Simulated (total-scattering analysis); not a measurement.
# Structure factor of liquid (K₀.₅₅,Cs₀.₂₉,Li₀.₁₆)Cl

The sample is liquid (K₀.₅₅,Cs₀.₂₉,Li₀.₁₆)Cl at 1000 K, 800 atoms in a periodic box. The method: classical molecular dynamics, Lennard-Jones and Coulomb ion parameters for SPC/E (Joung and Cheatham, J. Phys. Chem. B 112, 9020 (2008)), full charges. The density is 1.87 g/cm³. All curves are averages over 8.4 ps. How it was made: 800 atoms placed at random at 2.06 g/cm³, melted at 1800 K for 8 ps, cooled at 100 K/ps. Whether it lies above its melting point isn't tested.

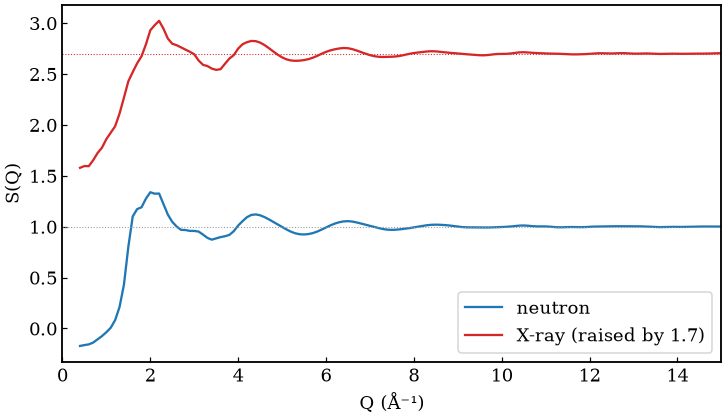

The X-ray curve is highest at Q = 2.19 Å⁻¹ (S ≈ 1.3), the neutron curve at 2.00 Å⁻¹ (S ≈ 1.3). The two differ because they weigh the pairs of atoms differently: Cs–K counts for 17 % with X-rays (at Q = 0, by the numbers of electrons) and 4 % with neutrons, Cl–Cl for 15 % and 56 %. Li scatters neutrons with a negative length, so its pairs with other elements enter the neutron curve upside down. A peak at 2.19 Å⁻¹, the first clear one of the X-ray curve, means a repeat length of 2π/2.19 = 2.87 Å. S(Q) may fall below zero in this (Faber–Ziman) form, because a smooth part from the difference between the atoms, ⟨f²⟩ − ⟨f⟩², is taken off first.

Unless a measurement is named, the values are calculated.

Cost of the run (LAMMPS, dynamics of 29157 steps in all, Cs116K219Li65Cl400, 800 atoms): 61 s of wall time on 1 thread of AMD EPYC 9R45 (Zen 5), shared host.
